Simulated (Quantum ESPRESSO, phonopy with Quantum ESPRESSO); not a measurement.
## ZrO2 (Cubic zirconia): two roads to the force constants

Aim: phonons of ZrO2 (Cubic zirconia) by perturbation theory and by displaced supercells.

Program: Quantum ESPRESSO 7.5. Level of theory: DFT LDA, scalar-relativistic, plane waves, PseudoDojo norm-conserving pseudopotentials. Results are calculated unless marked as measured.

The database entry behind the starting cell differs from later determinations by our own check (about 0.5 % short), so it need not match the best structure at ambient conditions.

## Step 1: The structure

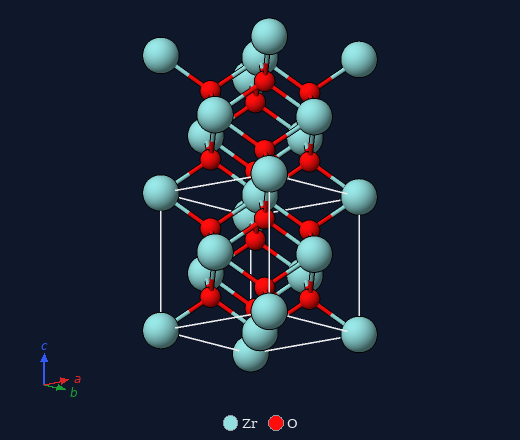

Start, viewed from a free direction; zirconium light teal, oxygen red. 1×1×2 cells are drawn. This picture shows the conventional cell, with its axes. Some periodic images of atoms are drawn too.

## Step 2: A probe with smearing

A cheap run with smearing and empty bands tells whether the crystal has a gap, which decides between fixed occupations and smearing later on.

probe.in

```
&CONTROL
  calculation = 'scf'
  prefix      = 'x'
  outdir      = './tmp'
  pseudo_dir  = './pseudo'
  tprnfor     = .true.
  tstress     = .true.
  verbosity   = 'high'
/
&SYSTEM
  ibrav       = 2
  celldm(1)   = 9.58091145
  nat         = 3
  ntyp        = 2
  ecutwfc     = 84.0
  occupations = 'smearing'
  smearing    = 'gaussian'
  degauss     = 0.01
/
&ELECTRONS
  conv_thr         = 1.0d-07
  mixing_beta      = 0.7
  electron_maxstep = 100
/
ATOMIC_SPECIES
 Zr     91.2240  Zr.upf
 O      15.9990  O.upf
ATOMIC_POSITIONS crystal
 Zr     0.000000000   0.000000000   0.000000000
 O      0.750000000   0.750000000   0.750000000
 O      0.250000000   0.250000000   0.250000000
K_POINTS automatic
 6 6 6 0 0 0
```

Command:

```console
$ OMP_NUM_THREADS=1 mpirun -n 4 pw.x -nk 4 -in probe.in > probe.out
```

What it wrote:

```text
[banners, grids, parts of the stress and lines that vanish by symmetry left out]
Program PWSCF v.7.5
     bravais-lattice index     =            2
     lattice parameter (alat)  =       9.5809  a.u.
[...]
kinetic-energy cutoff     =      84.0000  Ry
     charge density cutoff     =     336.0000  Ry
     scf convergence threshold =      1.0E-07
[...]
Exchange-correlation= SLA  PW   NOGX NOGC
                           (   1   4   0   0   0   0   0)
[...]
48 Sym. Ops., with inversion, found
[...]
(     0          1          0      )
                  (     0          0          1      )
[...]
(  0.0000000  1.0000000  0.0000000 )
                  (  0.0000000  0.0000000  1.0000000 )
[...]
(     1          0         -1      )
                  (     0          0         -1      )
[...]
(     0          1         -1      )
                  (     0          1          0      )
[...]
( -1.0000000  0.0000000  0.0000000 )
                  (  0.0000000  1.0000000  0.0000000 )
[...]
number of k points=    16  Gaussian smearing, width (Ry)=  0.0100
[...]
End of self-consistent calculation
[...]
the Fermi energy is    13.5526 ev
!    total energy              =    -167.85904884 Ry
[...]
convergence has been achieved in  11 iterations
[...]
atom    1 type  1   force =     0.00000000   -0.00000000    0.00000000
     atom    2 type  2   force =     0.00000000    0.00000000   -0.00000000
     atom    3 type  2   force =    -0.00000000   -0.00000000    0.00000000
[...]
Total force =     0.000000     Total SCF correction =     0.000000
[...]
total   stress  (Ry/bohr**3)                   (kbar)     P=      -70.07
[...]
XML data file, charge density, pseudopotentials, collected wavefunctions

   JOB DONE.
```

It took 2.4 s on 4 MPI ranks of AMD EPYC 9R45 (Zen 5), shared host; 8.9 s of CPU time.

Numbers from this step:

```
volume per atom   : 10.86 Å³
pressure          : -7.007 GPa
gap on the k-mesh : 3.286 eV
```

A gap of 3.3 eV opens on this mesh, so the crystal is taken as an insulator; the start stands at -7.0 GPa.

## Step 3: Relaxation

The relaxation runs at a cutoff a fifth above that of the response, since stress converges more slowly with the basis than frequencies do. Forces and stress are brought to rest with tight thresholds.

relax.in

```
&CONTROL
  calculation   = 'vc-relax'
  prefix        = 'x'
  outdir        = './tmp'
  pseudo_dir    = './pseudo'
  tprnfor       = .true.
  tstress       = .true.
  forc_conv_thr = 2.0d-05
  etot_conv_thr = 1.0d-07
  nstep         = 40
/
&SYSTEM
  ibrav       = 2
  celldm(1)   = 9.58091145
  nat         = 3
  ntyp        = 2
  ecutwfc     = 101
  occupations = 'fixed'
  nbnd        = 14
/
&ELECTRONS
  conv_thr         = 1.0d-11
  mixing_beta      = 0.7
  electron_maxstep = 100
/
&IONS
/
&CELL
  press_conv_thr = 0.2
/
ATOMIC_SPECIES
 Zr     91.2240  Zr.upf
 O      15.9990  O.upf
ATOMIC_POSITIONS crystal
 Zr     0.000000000   0.000000000   0.000000000
 O      0.750000000   0.750000000   0.750000000
 O      0.250000000   0.250000000   0.250000000
K_POINTS automatic
 8 8 8 0 0 0
```

Command:

```console
$ OMP_NUM_THREADS=1 mpirun -n 4 pw.x -nk 4 -in relax.in > relax.out
```

What it wrote:

```text
[banners, grids, parts of the stress and lines that vanish by symmetry left out]
[banner, memory and clock lines left out]
Program PWSCF v.7.5

[...]
kinetic-energy cutoff     =     101.0000  Ry
     charge density cutoff     =     404.0000  Ry
     scf convergence threshold =      1.0E-11
[...]
energy convergence thresh.=      1.0E-07
     force convergence thresh. =      2.0E-05
     press convergence thresh. =      2.0E-01
     Exchange-correlation= SLA  PW   NOGX NOGC
                           (   1   4   0   0   0   0   0)
[...]
48 Sym. Ops., with inversion, found
[...]
number of k points=    29
[...]
End of self-consistent calculation
[...]
highest occupied, lowest unoccupied level (ev):    12.0502   15.3362
!    total energy              =    -167.85909392 Ry
[...]
convergence has been achieved in  13 iterations
[...]
atom    1 type  1   force =     0.00000000    0.00000000    0.00000000
     atom    2 type  2   force =     0.00000000   -0.00000000    0.00000000
     atom    3 type  2   force =    -0.00000000    0.00000000   -0.00000000
     Total force =     0.000000     Total SCF correction =     0.000000
[...]
total   stress  (Ry/bohr**3)                   (kbar)     P=      -69.57
[...]
number of bfgs steps    =   0
[...]
CELL_PARAMETERS (alat=  9.58091145)
[...]
ATOMIC_POSITIONS (crystal)
Zr               0.0000000000        0.0000000000        0.0000000000
O                0.7500000000        0.7500000000        0.7500000000
O                0.2500000000        0.2500000000        0.2500000000
[...]
New effective cutoffs (rho, wfc):  413.56  103.42
[...]
End of self-consistent calculation
[...]
highest occupied, lowest unoccupied level (ev):    12.6494   16.0293
!    total energy              =    -167.86037606 Ry
[...]
convergence has been achieved in  10 iterations
[...]
atom    1 type  1   force =     0.00000000    0.00000000   -0.00000000
     atom    2 type  2   force =     0.00000000    0.00000000    0.00000000
     atom    3 type  2   force =     0.00000000    0.00000000    0.00000000
     Total force =     0.000000     Total SCF correction =     0.000000
[...]
total   stress  (Ry/bohr**3)                   (kbar)     P=       23.53
[...]
number of bfgs steps    =   1
[...]
CELL_PARAMETERS (alat=  9.58091145)
[...]
ATOMIC_POSITIONS (crystal)
Zr              -0.0000000000        0.0000000000        0.0000000000
[...]
New effective cutoffs (rho, wfc):  411.12  102.81
[...]
End of self-consistent calculation
[...]
highest occupied, lowest unoccupied level (ev):    12.4982   15.8549
!    total energy              =    -167.86051993 Ry
[...]
convergence has been achieved in  10 iterations
[...]
atom    1 type  1   force =     0.00000000    0.00000000    0.00000000
     atom    2 type  2   force =     0.00000000    0.00000000   -0.00000000
     atom    3 type  2   force =     0.00000000    0.00000000   -0.00000000
     Total force =     0.000000     Total SCF correction =     0.000000
[...]
total   stress  (Ry/bohr**3)                   (kbar)     P=       -1.02
[...]
number of bfgs steps    =   2
[...]
CELL_PARAMETERS (alat=  9.58091145)
[...]
ATOMIC_POSITIONS (crystal)
[...]
New effective cutoffs (rho, wfc):  411.22  102.83
[...]
End of self-consistent calculation
[...]
highest occupied, lowest unoccupied level (ev):    12.5045   15.8622
!    total energy              =    -167.86052021 Ry
[...]
convergence has been achieved in   8 iterations
[...]
atom    1 type  1   force =     0.00000000   -0.00000000    0.00000000
     atom    2 type  2   force =     0.00000000    0.00000000   -0.00000000
     atom    3 type  2   force =    -0.00000000   -0.00000000    0.00000000
     Total force =     0.000000     Total SCF correction =     0.000000
[...]
total   stress  (Ry/bohr**3)                   (kbar)     P=       -0.01
[...]
number of bfgs steps    =   3
[...]
small trust_radius: resetting bfgs history
[...]
CELL_PARAMETERS (alat=  9.58091145)
[...]
ATOMIC_POSITIONS (crystal)
[...]
New effective cutoffs (rho, wfc):  411.22  102.83
[...]
End of self-consistent calculation
[...]
highest occupied, lowest unoccupied level (ev):    12.5046   15.8623
!    total energy              =    -167.86052021 Ry
[...]
convergence has been achieved in   2 iterations
[...]
atom    1 type  1   force =    -0.00000000   -0.00000000    0.00000000
     atom    2 type  2   force =     0.00000000    0.00000000    0.00000000
     atom    3 type  2   force =     0.00000000    0.00000000   -0.00000000
     Total force =     0.000000     Total SCF correction =     0.000000
[...]
total   stress  (Ry/bohr**3)                   (kbar)     P=        0.01
[...]
bfgs converged in   5 scf cycles and   4 bfgs steps
[...]
End of BFGS Geometry Optimization
     Final enthalpy           =    -167.8605202054 Ry
     File ./tmp/x.bfgs deleted, as requested
[...]
CELL_PARAMETERS (alat=  9.58091145)
[...]
ATOMIC_POSITIONS (crystal)
[...]
O                0.7500000000        0.7500000000        0.7500000000
O                0.2500000000        0.2500000000        0.2500000000
[...]
Final scf calculation at the relaxed structure.
[...]
kinetic-energy cutoff     =     101.0000  Ry
     charge density cutoff     =     404.0000  Ry
     scf convergence threshold =      1.0E-13
[...]
press convergence thresh. =      2.0E-01
     Exchange-correlation= SLA  PW   NOGX NOGC
                           (   1   4   0   0   0   0   0)
[...]
48 Sym. Ops., with inversion, found
[...]
number of k points=    29
[...]
End of self-consistent calculation
[...]
highest occupied, lowest unoccupied level (ev):    12.5046   15.8623
!    total energy              =    -167.86051742 Ry
[...]
convergence has been achieved in  24 iterations
[...]
atom    1 type  1   force =     0.00000000    0.00000000   -0.00000000
     atom    2 type  2   force =     0.00000000   -0.00000000    0.00000000
     atom    3 type  2   force =     0.00000000    0.00000000   -0.00000000
     Total force =     0.000000     Total SCF correction =     0.000000
[...]
total   stress  (Ry/bohr**3)                   (kbar)     P=        0.01
[...]
XML data file, charge density, pseudopotentials, collected wavefunctions
```

Run time: 24 s. Hardware: 4 MPI ranks.

Relaxation path:

```
step  energy less that of the first step (eV)  largest force (eV/Å)  pressure (GPa)  volume (Å³)
   1                                   0.0000                0.0000           -6.96        32.58
   2                                  -0.0174                0.0000            2.35        31.44
   3                                  -0.0194                0.0000           -0.10        31.72
   4                                  -0.0194                0.0000            0.00        31.71
   5                                  -0.0194                0.0000            0.00        31.71
   6                                  -0.0194                0.0000            0.00        31.71
```

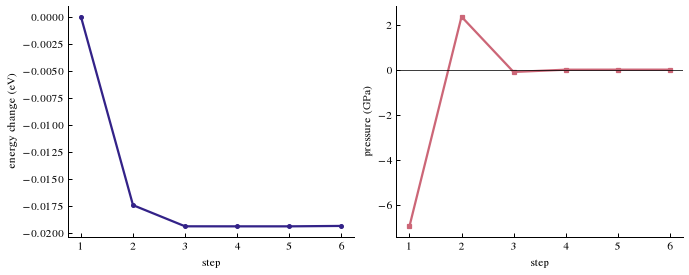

Energy and pressure along the relaxation.

```
conventional cell, symmetrised  before  after  change
                         a (Å)   5.070  5.024  -0.9 %
                         b (Å)   5.070  5.024  -0.9 %
                         c (Å)   5.070  5.024  -0.9 %
              volume (Å³/atom)   10.86  10.57  -2.7 %
```

Final coordinates:

```xyz
3
Lattice="-2.5122 0.0000 2.5122 0.0000 2.5122 2.5122 -2.5122 2.5122 0.0000" Properties=species:S:1:pos:R:3 pbc="T T T"
Zr    0.0000    0.0000    0.0000
O    -3.7682    3.7682    3.7682
O    -1.2561    1.2561    1.2561
```

The last row of the table of steps is pw.x's closing run on a basis chosen anew for the final cell, so its energy can jump.

This step gave:

```yaml
volume_per_atom: 10.57 Å³
pressure: 0.001 GPa
gap_on_the_k_mesh: 3.358 eV
```

The volume changes by -2.7 % from the cell with which this run began.

## Step 4: Ground state

Perturbation theory inherits every error of the wavefunctions, so the threshold is set near the limit of the arithmetic. With a gap, occupations are fixed, which also allows the response to an electric field.

scf.in

```
&CONTROL
  calculation = 'scf'
  prefix      = 'x'
  outdir      = './tmp'
  pseudo_dir  = './pseudo'
  tprnfor     = .true.
  tstress     = .true.
/
&SYSTEM
  ibrav       = 2
  celldm(1)   = 9.49455726
  nat         = 3
  ntyp        = 2
  ecutwfc     = 84.0
  occupations = 'fixed'
  nbnd        = 14
/
&ELECTRONS
  conv_thr         = 1.0d-12
  mixing_beta      = 0.7
  electron_maxstep = 100
/
ATOMIC_SPECIES
 Zr     91.2240  Zr.upf
 O      15.9990  O.upf
ATOMIC_POSITIONS crystal
 Zr     0.000000000   0.000000000   0.000000000
 O      0.750000000   0.750000000   0.750000000
 O      0.250000000   0.250000000   0.250000000
K_POINTS automatic
 8 8 8 0 0 0
```

Command:

```console
$ OMP_NUM_THREADS=1 mpirun -n 4 pw.x -nk 4 -in scf.in > scf.out
```

What it wrote:

```text
[banners, grids, parts of the stress and lines that vanish by symmetry left out]
[banner, memory and clock lines left out]
Program PWSCF v.7.5

[...]
kinetic-energy cutoff     =      84.0000  Ry
     charge density cutoff     =     336.0000  Ry
     scf convergence threshold =      1.0E-12
[...]
Exchange-correlation= SLA  PW   NOGX NOGC
                           (   1   4   0   0   0   0   0)
[...]
48 Sym. Ops., with inversion, found
[...]
number of k points=    29
[...]
End of self-consistent calculation
[...]
highest occupied, lowest unoccupied level (ev):    12.5046   15.8623
!    total energy              =    -167.86047479 Ry
[...]
convergence has been achieved in  16 iterations
[...]
atom    1 type  1   force =     0.00000000    0.00000000   -0.00000000
     atom    2 type  2   force =     0.00000000    0.00000000    0.00000000
     atom    3 type  2   force =     0.00000000    0.00000000    0.00000000
     Total force =     0.000000     Total SCF correction =     0.000000
[...]
total   stress  (Ry/bohr**3)                   (kbar)     P=       -0.43
[...]
XML data file, charge density, pseudopotentials, collected wavefunctions
```

Elapsed: 4.4 s, on 4 MPI ranks; 17 s of CPU time.

Read from the output:

```
pressure : -0.04300 GPa
```

The cell stands at -0.043 GPa, close enough for phonons.

(Continued in part 2 of 4.)

[Host names and launcher messages were left out of these logs when they were recorded.]

[Logs are printed without paths, hosts, clocks, repeated set-up lines and the standing remarks that a program may print on its own settings, such as how far it seeks lower states.]

[Hosts, paths, dates, database ids (printed as entryN), source tags and the programs' standing remarks are cut or masked in the printed files.]
